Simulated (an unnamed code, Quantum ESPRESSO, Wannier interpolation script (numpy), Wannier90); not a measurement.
# PdRh: intrinsic spin Hall effect, part 2 of 3

Aim: the intrinsic spin Hall conductivity of PdRh and its change with filling.

Quantum ESPRESSO and Wannier90; PBE, plane waves, spinors with spin–orbit coupling; Wannier interpolation.

So far. Step 2 (The state with spin–orbit coupling): The run, held to time reversal, converged; its Fermi energy lies at 20.20 eV on this program's zero. Step 6 (A changed input): Every frozen state needs a function of its own, and at some k-point this window holds more states than there are functions. The top of the frozen window has to come down.

In doubt: a PseudoDojo file used here is known to give poor structures and forces, which bears on pressures, cells, forces and phonons.

### Step 7. Wannier90

Level of this step: PBE plane-wave DFT on spinors with spin-orbit coupling, PseudoDojo norm-conserving fully relativistic potentials; Wannier functions (Wannier90).

The subspace is chosen for smoothness across the zone with the frozen states kept; with no localisation steps the functions are the projections of the trial orbitals on that subspace.

Contents of w.win:

```
num_wann = 36
num_bands = 74
exclude_bands = 1-16
dis_win_max = 63.66
dis_froz_max = 23.2
dis_num_iter = 100
dis_conv_tol = 1e-7
dis_mix_ratio = 0.8
num_iter = 0
conv_tol = 1e-6
conv_window = 4
num_print_cycles = 50
guiding_centres = true
spinors = true
spn_formatted = true
write_u_matrices = true
begin projections
f=0.000000,0.000000,0.000000:s;p;d
f=0.500000,0.500000,0.500000:s;p;d
end projections
begin unit_cell_cart
ang
 1.37921497 0.79629014 4.49524605
 -1.37921497 0.79629014 4.49524605
 0.00000000 -1.59258027 4.49524605
end unit_cell_cart
begin atoms_frac
Pd 0.00000000 0.00000000 0.00000000
Rh 0.50000000 0.50000000 0.50000000
end atoms_frac
mp_grid = 6 6 6
begin kpoints
 0.0000000000 0.0000000000 0.0000000000
 0.0000000000 0.0000000000 0.1666666667
 0.0000000000 0.0000000000 0.3333333333
 ... (the rest of the uniform mesh)
end kpoints
```

Run with:

```bash
> OMP_NUM_THREADS=1 mpirun -n 2 wannier90.x w > wannier90.out
```

The log of the run:

```text
[excerpt: banners, tables of k-points and intermediate centres left out]
                                    SYSTEM
                                    ------
                              Lattice Vectors (Ang)
                    a_1     1.379215   0.796290   4.495246
                    a_2    -1.379215   0.796290   4.495246
                    a_3     0.000000  -1.592580   4.495246
                   Unit Cell Volume:      29.62157  (Ang^3)
                        Reciprocal-Space Vectors (Ang^-1)
                    b_1     2.277812   1.315095   0.465913
                    b_2    -2.277812   1.315095   0.465913
                    b_3    -0.000000  -2.630191   0.465913
 *----------------------------------------------------------------------------*
 |   Site       Fractional Coordinate          Cartesian Coordinate (Ang)     |
 +----------------------------------------------------------------------------+
 | pd   1   0.00000   0.00000   0.00000   |    0.00000   0.00000   0.00000    |
 | rh   1   0.50000   0.50000   0.50000   |    0.00000   0.00000   6.74287    |
 *----------------------------------------------------------------------------*
                                ------------
                                K-POINT GRID
                                ------------
             Grid size =  6 x  6 x  6      Total points =  216
 *---------------------------------- MAIN ------------------------------------*
 |  Number of Wannier Functions               :                36             |
 |  Number of Objective Wannier Functions     :                36             |
 |  Number of input Bloch states              :                74             |
[... cut ...]
  WF centre and spread    4  ( -0.000000, -0.000000, -0.000000 )     2.10365594
  WF centre and spread    5  ( -0.000000, -0.000000, -0.000000 )     2.01243601
  WF centre and spread    6  ( -0.000000,  0.000000,  0.000000 )     2.01243601
  WF centre and spread    7  ( -0.000000,  0.000000,  0.000000 )     2.01243632
  WF centre and spread    8  (  0.000000,  0.000000,  0.000000 )     2.01243632
  WF centre and spread    9  ( -0.000000, -0.000000,  0.000000 )     0.70437101
  WF centre and spread   10  (  0.000000, -0.000000, -0.000000 )     0.70437101
  WF centre and spread   11  ( -0.000000, -0.000000, -0.000000 )     0.71152617
  WF centre and spread   12  (  0.000000, -0.000000, -0.000000 )     0.71152617
  WF centre and spread   13  ( -0.000000, -0.000000, -0.000000 )     0.71152617
  WF centre and spread   14  (  0.000000, -0.000000, -0.000000 )     0.71152617
  WF centre and spread   15  ( -0.000000,  0.000000,  0.000000 )     0.70058517
  WF centre and spread   16  ( -0.000000,  0.000000,  0.000000 )     0.70058517
  WF centre and spread   17  (  0.000000,  0.000000, -0.000000 )     0.70058517
  WF centre and spread   18  (  0.000000,  0.000000, -0.000000 )     0.70058517
  WF centre and spread   19  ( -0.000000, -0.000000,  6.742869 )     2.04737960
  WF centre and spread   20  ( -0.000000, -0.000000,  6.742869 )     2.04737960
  WF centre and spread   21  ( -0.000000,  0.000000,  6.742869 )     2.21155691
  WF centre and spread   22  ( -0.000000, -0.000000,  6.742869 )     2.21155691
  WF centre and spread   23  (  0.000000,  0.000000,  6.742869 )     2.09863129
  WF centre and spread   24  ( -0.000000,  0.000000,  6.742869 )     2.09863129
  WF centre and spread   25  (  0.000000,  0.000000,  6.742869 )     2.09863166
  WF centre and spread   26  (  0.000000, -0.000000,  6.742869 )     2.09863166
  WF centre and spread   27  (  0.000000, -0.000000,  6.742869 )     0.75280195
  WF centre and spread   28  (  0.000000, -0.000000,  6.742869 )     0.75280195
  WF centre and spread   29  (  0.000000,  0.000000,  6.742869 )     0.76716015
  WF centre and spread   30  ( -0.000000, -0.000000,  6.742869 )     0.76716015
  WF centre and spread   31  (  0.000000,  0.000000,  6.742869 )     0.76716015
  WF centre and spread   32  ( -0.000000, -0.000000,  6.742869 )     0.76716015
  WF centre and spread   33  (  0.000000, -0.000000,  6.742869 )     0.74699729
  WF centre and spread   34  (  0.000000,  0.000000,  6.742869 )     0.74699729
  WF centre and spread   35  (  0.000000,  0.000000,  6.742869 )     0.74699730
  WF centre and spread   36  (  0.000000,  0.000000,  6.742869 )     0.74699730
  Sum of centres and spreads (  0.000000,  0.000000,121.371643 )    47.70100918
         Spreads (Ang^2)       Omega I      =    27.298848419
        ================       Omega D      =     0.000133846
                               Omega OD     =    20.402026589
    Final Spread (Ang^2)       Omega Total  =    47.701008854
 Writing checkpoint file w.chk... done
 *---------------------------------------------------------------------------*
 |                               PLOTTING                                    |
 *---------------------------------------------------------------------------*
 *===========================================================================*
 *===========================================================================*
 All done: wannier90 exiting
```

Read from the output:

| Quantity | Value |
| --- | --- |
| gauge-invariant spread | 27.30 Å² |
| diagonal spread | 1.34e-4 Å² |
| off-diagonal spread | 20.40 Å² |
| total spread | 47.70 Å² |

### Step 8. Check of the interpolation

Before any sum the model is held against the path.

Contents of w.win:

```
(the same file with)
geninterp = true
```

Run with:

```bash
> OMP_NUM_THREADS=1 postw90.x w > geninterp.out
```

The log of the run:

```text
[excerpt: banners, tables of k-points and intermediate centres left out]
                                    SYSTEM
                                    ------
                              Lattice Vectors (Ang)
                    a_1     1.379215   0.796290   4.495246
                    a_2    -1.379215   0.796290   4.495246
                    a_3     0.000000  -1.592580   4.495246
                   Unit Cell Volume:      29.62157  (Ang^3)
                        Reciprocal-Space Vectors (Ang^-1)
                    b_1     2.277812   1.315095   0.465913
                    b_2    -2.277812   1.315095   0.465913
                    b_3    -0.000000  -2.630191   0.465913
 *----------------------------------------------------------------------------*
 |   Site       Fractional Coordinate          Cartesian Coordinate (Ang)     |
 +----------------------------------------------------------------------------+
 | pd   1   0.00000   0.00000   0.00000   |    0.00000   0.00000   0.00000    |
 | rh   1   0.50000   0.50000   0.50000   |    0.00000   0.00000   6.74287    |
 *----------------------------------------------------------------------------*
 *-------------------------------- POSTW90 -----------------------------------*
 |  Number of Wannier Functions               :                36             |
 |  Number of electrons per state             :                 1             |
 |  Scissor shift applied to conduction bands :             0.000             |
 |  Number of valence bands                   :       not defined             |
 |  Fermi energy (eV)                         :             0.000             |
 |  Output verbosity (1=low, 5=high)          :                 1             |
 |  Timing Level (1=low, 5=high)              :                 1             |
[... cut ...]
 *----------------------------------------------------------------------------*
 *----------------------------------------------------------------------------*
 *------------------------Generic Band Interpolation--------------------------*
 |  Compute Properties at given k-points      :                 T             |
 |  Calculate band gradients                  :                 F             |
 |  Write data into a single file             :                 T             |
 *----------------------------------------------------------------------------*
 *---------------------------------- K-MESH ----------------------------------*
 +----------------------------------------------------------------------------+
 |                    Distance to Nearest-Neighbour Shells                    |
 |                    ------------------------------------                    |
 |          Shell             Distance (Ang^-1)          Multiplicity         |
 |          -----             -----------------          ------------         |
 +----------------------------------------------------------------------------+
 | The b-vectors are chosen automatically                                     |
 | The following shells are used:                       1,  2                 |
 +----------------------------------------------------------------------------+
 |                        Shell   # Nearest-Neighbours                        |
 |                        -----   --------------------                        |
 |                          1               2                                 |
 |                          2               6                                 |
 +----------------------------------------------------------------------------+
 | Completeness relation is fully satisfied [Eq. (B1), PRB 56, 12847 (1997)]  |
 +----------------------------------------------------------------------------+
 |                  b_k Vectors (Ang^-1) and Weights (Ang^2)                  |
 |                  ----------------------------------------                  |
 |            No.         b_k(x)      b_k(y)      b_k(z)        w_b           |
 |            ---        --------------------------------     --------        |
 +----------------------------------------------------------------------------+
 |                           b_k Directions (Ang^-1)                          |
 |                           -----------------------                          |
 |            No.           x           y           z                         |
 |            ---        --------------------------------                     |
 +----------------------------------------------------------------------------+
 Reading restart information from file w.chk :
 written on   at 23:09:21 ... done
 *---------------------------------------------------------------------------*
 |                      Generic Band Interpolation routines                  |
 *---------------------------------------------------------------------------*
 |                                All done.                                  |
 *---------------------------------------------------------------------------*
 *===========================================================================*
 *===========================================================================*
 All done: postw90 exiting
```

Wannier model against the run's bands. Electronic bands along the path, in eV, zero at the Fermi level; # counts the bands kept:

```tsv
point	#17	#18	#19	#20	#21	#22	#23	#24
Γ	-1.10	-1.10	0.21	0.21	0.39	0.39	0.87	0.87
T	-1.50	-1.50	-1.29	-1.29	-0.58	-0.58	-0.40	-0.40
H2	-0.18	-0.18	0.21	0.21	6.82	6.82	7.07	7.07
H0	-0.18	-0.18	0.21	0.21	6.82	6.82	7.07	7.07
L	-0.19	-0.19	0.78	0.78	3.76	3.76	4.33	4.33
Γ	-1.10	-1.10	0.21	0.21	0.39	0.39	0.87	0.87
```

The same for DFT:

```tsv
point	#17	#18	#19	#20	#21	#22	#23	#24
Γ	-1.10	-1.10	0.21	0.21	0.39	0.39	0.87	0.87
T	-1.50	-1.50	-1.29	-1.29	-0.58	-0.58	-0.40	-0.40
H2	-0.18	-0.18	0.21	0.21	6.23	6.23	6.49	6.49
H0	-0.18	-0.18	0.21	0.21	6.23	6.23	6.49	6.49
L	-0.19	-0.19	0.78	0.78	3.55	3.55	4.08	4.08
Γ	-1.10	-1.10	0.21	0.21	0.39	0.39	0.87	0.87
```

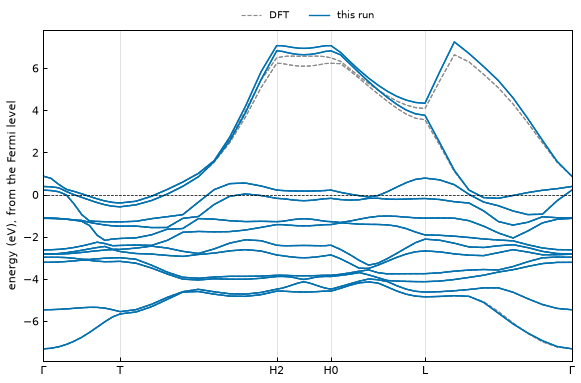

Electronic bands along the path; dashed: DFT.

Read from the output:

```yaml
miss_along_the_path_near_the_fermi_energy_r_m_s: 0.0045 eV
miss_along_the_path_near_the_fermi_energy_largest: 0.0559 eV
```

### Step 9. Interpolation on dense meshes

The spin Berry curvature peaks sharply where spin–orbit coupling splits states near the Fermi energy, so the sum is repeated on finer meshes, and a temperature smooths the occupation step.

A script takes Wannier90's subspace and gauge as they are, with no iterations of its own, and reads the exact spin matrices. Pairs of states closer than 0.02 eV are damped in the spin and orbital sums (the key broadening serves the optics alone). Meshes are rounded to multiples of the Wannier mesh, and the results are averaged over the point group, which imposes its zeros and equalities. 

Contents of berry.in:

```
seed = w
model = wannier90
reduce_mesh = true
fermi_energy = 20.19635
temperature = 300
threads = 2
electrons = 19
meshes = 18 18 18  36 36 36  54 54 54
outer_window = 12.68 63.66
frozen_window = 12.68 23.2
broadening = 0.1
```

Run with:

```bash
> python berry.py berry.in
```

The log of the run:

```text
Wannier interpolation of Berry-phase quantities

 bands 74, functions 36, k-points 216 (6 6 6), neighbours 8
 states in the outer window: 66 to 72; frozen: 20 to 24
 subspace: Omega_I = 27.2988 A^2 [...]; least singular value of the projections 1.49e-01; [...]; share on the trial orbitals 0.9948
 total spread 47.7010 A^2
   n      centre (A)                     spread (A^2)
   1    0.0000    0.0000    0.0000     1.9561
   2    0.0000    0.0000    0.0000     1.9561
   3    0.0000    0.0000    0.0000     2.1037
   4    0.0000    0.0000    0.0000     2.1037
   5    0.0000    0.0000    0.0000     2.0124
   6    0.0000    0.0000    0.0000     2.0124
[...]
sums are averaged over 24 operations of the point group (12 with time reversal)
 Fermi level of the model for 19 electrons at 300 K: 20.2111 eV (+15 meV from the typed one)
 model ready after 11 s

 anomalous Hall conductivity at the Fermi level (S/cm)
   mesh            T = 0: yz          zx          xy    |  T: yz          zx          xy       seconds   points summed
   18   18   18          0.0         0.0         0.0  |         0.0         0.0         0.0       8.5      5832
   36   36   36          0.0         0.0         0.0  |         0.0         0.0         0.0       9.8      6912
   54   54   54          0.0         0.0         0.0  |         0.0         0.0         0.0      25.7     18360
 mesh 18 18 18: spin Hall z:xy x:yz y:zx     957.5    1288.9    1300.9; orbital    2013.5     364.4    2657.2; Nernst   0.000   0.000   0.000
 mesh 36 36 36: spin Hall z:xy x:yz y:zx    1011.1    1339.4    1360.8; orbital    2209.5     403.3    2510.2; Nernst   0.000   0.000   0.000
 mesh 54 54 54: spin Hall z:xy x:yz y:zx    1098.8    1326.0    1330.5; orbital    2211.6     374.1    2528.1; Nernst   0.000   0.000   0.000
 largest part removed by the averaging on the shifted mesh 18 18 18 (noise of model and mesh): ahc 0, shc 187, ohc 216

 at the Fermi level, T = 300 K: states below 19.000, density of states 3.741 /eV a cell
[...]
plasma energies xx yy zz (eV):    6.916    6.916    6.957
[...]
spin Hall conductivity ((hbar/e) S/cm); rows current, columns field
   x       -27.5        0.0        0.0
             0.0       27.5     1326.0
             0.0    -1330.5        0.0
   y         0.0       27.5    -1326.0
            27.5        0.0        0.0
          1330.5        0.0        0.0
   z         0.0     1098.8        0.0
         -1098.8        0.0        0.0
             0.0        0.0        0.0
 orbital (atom-centred) Hall conductivity ((hbar/e) S/cm); rows current, columns field
   x       330.3        0.0        0.0
             0.0     -330.3      374.1
             0.0    -2528.1        0.0
   y         0.0     -330.3     -374.1
          -330.3        0.0        0.0
          2528.1        0.0        0.0
   z         0.0     2211.6        0.0
         -2211.6        0.0        0.0
             0.0        0.0        0.0
[...]
done after 55 s
```

Wall time 55 s (2 threads); peak memory 0.74 GiB; 1.7 min of CPU time.

The model follows the run's bands within 1.5 eV of the Fermi energy to 4.5 meV r.m.s. and 56 meV at worst, inside the 50 and 400 meV that were set as limits.

On the meshes from coarse to fine the spin Hall component z:xy at 300 K reads 958, 1011 and 1099 (hbar/e) S/cm. The last step changes it by about 8 %, in the same direction as the step before and not much less, so it is still drifting.

T = 300 K, mesh [54, 54, 54]. The spin Hall conductivity by shift of the Fermi energy, zero at the neutral filling; values in (hbar/e) S/cm:

```tsv
shift of the Fermi energy (eV)	z:xy	x:yz	y:zx
-1.50	57.3	62.6	76.6
-1.25	37.1	327	264
-1.00	161	127	130
-0.75	376	309	350
-0.50	844	593	641
-0.25	1056	872	917
0.00	1099	1326	1331
0.25	1441	1231	1145
0.50	1062	704	683
0.75	658	368	362
1.00	342	263	261
1.25	229	218	217
1.50	178	214	212
```

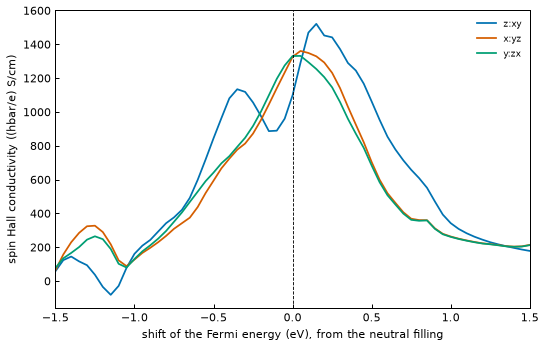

Spin Hall conductivity, plotted against shift of the Fermi energy.

Lorentzian half width 0.1 eV; sound only where both levels lie in the frozen window. Interband conductivity against photon energy:

```tsv
photon energy (eV)	Re xx = Re yy (S/cm)	Re zz (S/cm)
0.0000	5464	6859
0.2500	12626	14407
0.5000	12693	11937
0.7500	9456	8737
1.0000	7905	7318
1.2500	7361	7130
1.5000	6242	5867
1.7500	5329	5053
2.0000	5112	4619
2.2500	4905	4319
2.5000	4837	4483
2.7500	4854	4459
3.0000	4212	5050
3.2500	3785	4307
3.5000	3210	3274
3.7500	2968	3003
4.0000	2921	3018
4.2500	2783	2899
4.5000	2720	2696
4.7500	2671	2622
5.0000	2775	2795
5.2500	2934	2964
5.5000	2774	2733
5.7500	2457	2447
6.0000	2209	2192
```

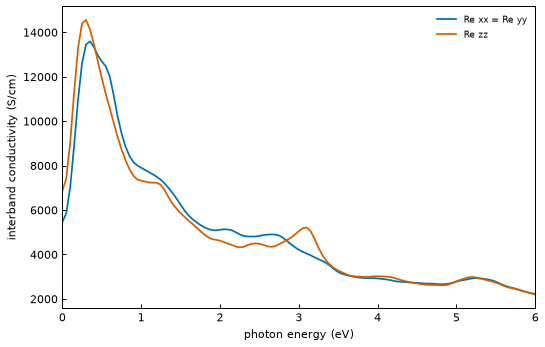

Interband conductivity against photon energy.

[end of part 2 of 3]

[Logs and program files are shortened in this print: banners, set-up blocks, solver, clock and traceback lines can be left out without a mark of their own.]

[Logs are printed without paths, hosts, clocks, repeated set-up lines and the standing remarks that a program may print on its own settings, such as how far it seeks lower states.]

[Hosts, paths, dates, database ids (printed as entryN), source tags and the programs' standing remarks are cut or masked in the printed files.]

[Where a cell is said to come from a database of computed structures, the database is the Materials Project.]

[Lattice constants of own cells that a recipe calls measured were typed without a cited source.]

[This study's Quantum ESPRESSO runs used version 7.5.]
